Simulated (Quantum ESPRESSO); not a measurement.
# Which phonons couple to the electrons of Al

Aluminum (Al) in the cubic space group Fm3̄m; a = 4.033 Å. Computed with PBE in Quantum ESPRESSO: phonons by linear response on 4 × 4 × 4 wavevectors, at the computed lattice constants.

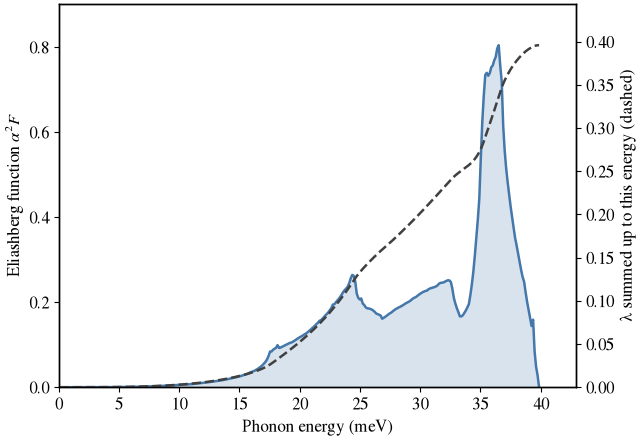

α²F counts the phonons at each energy, weighted by how strongly they scatter electrons at the Fermi level; λ is twice the integral of α²F(ω)/ω. The dashed line ends at λ = 0.40. Phonons under 29.8 meV supply half of it. The logarithmic mean of the phonon energies, weighted by the coupling, is 27.7 meV. With μ* = 0.1 for the Coulomb repulsion the Allen–Dynes formula turns these numbers into a superconducting transition near 1 K, an estimate that depends strongly on λ and μ*. The measured transition lies at 1.18 K.

Wall times in the study that this comes from, which may hold more runs than are used here (PBE, Al, 1 atom, k-mesh 16×16×16, cutoff 32 Ry, q-mesh 4×4×4), on shared hosts:

| program | run | hardware | wall time |
| --- | --- | --- | --- |
| Quantum ESPRESSO's ph.x | phonons by linear response | 4 MPI ranks of Arm Neoverse N1 | 5.5 min |
| Quantum ESPRESSO's matdyn.x | phonon density of states, Eliashberg function | 1 thread of Arm Neoverse N1 | 23 s |

Each time is that of one step. Some steps read the files of earlier runs, which need not all be listed here.

[This study's Quantum ESPRESSO runs used version 7.5.]
